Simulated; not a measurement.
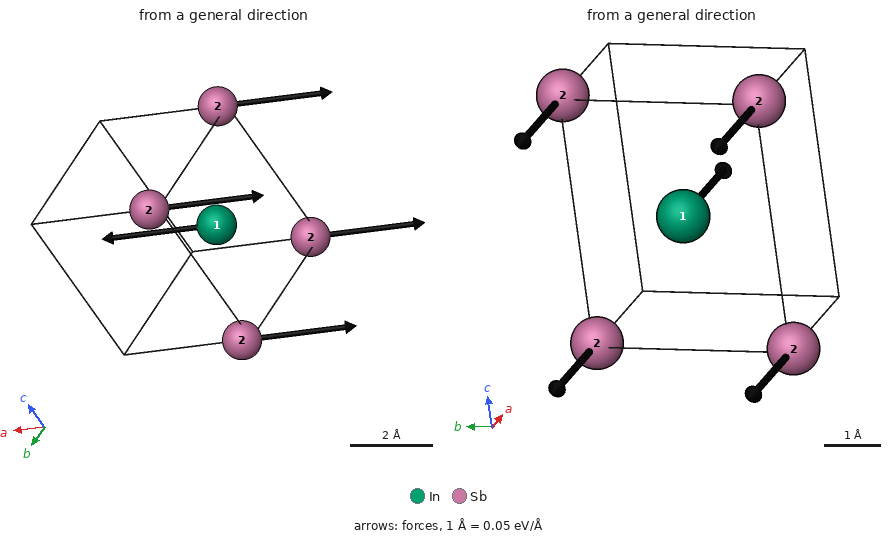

Structure drawing (spheres-only), viewed from two general directions. The outline marks the cell (the run's own, in a reduced setting). The arrows are the computed forces on the atoms.

System: InSb. The numbers come from DFT PBE, scalar-relativistic, plane waves, PAW, using a plane-wave cutoff of 420 eV, k-points about 0.14 Å⁻¹ apart, Gaussian smearing of 0.1 eV, no spin polarisation.

Could this be the end point of a relaxation?

No. The atoms still feel forces of up to about 0.12 eV/Å, above a usual threshold of 0.01 to 0.03 eV/Å.

Which atom feels the largest force?

In1 and Sb2, about 0.12 eV/Å.

Source of the structure: a structure listed in the Materials Project. The cell was then strained or its atoms displaced on purpose. A calculation with the program used it as input.

Time and hardware: the PBE single point behind this (2 atoms in its input) needed 2.2 min of wall time on one thread (processor not recorded). The program was a development build.
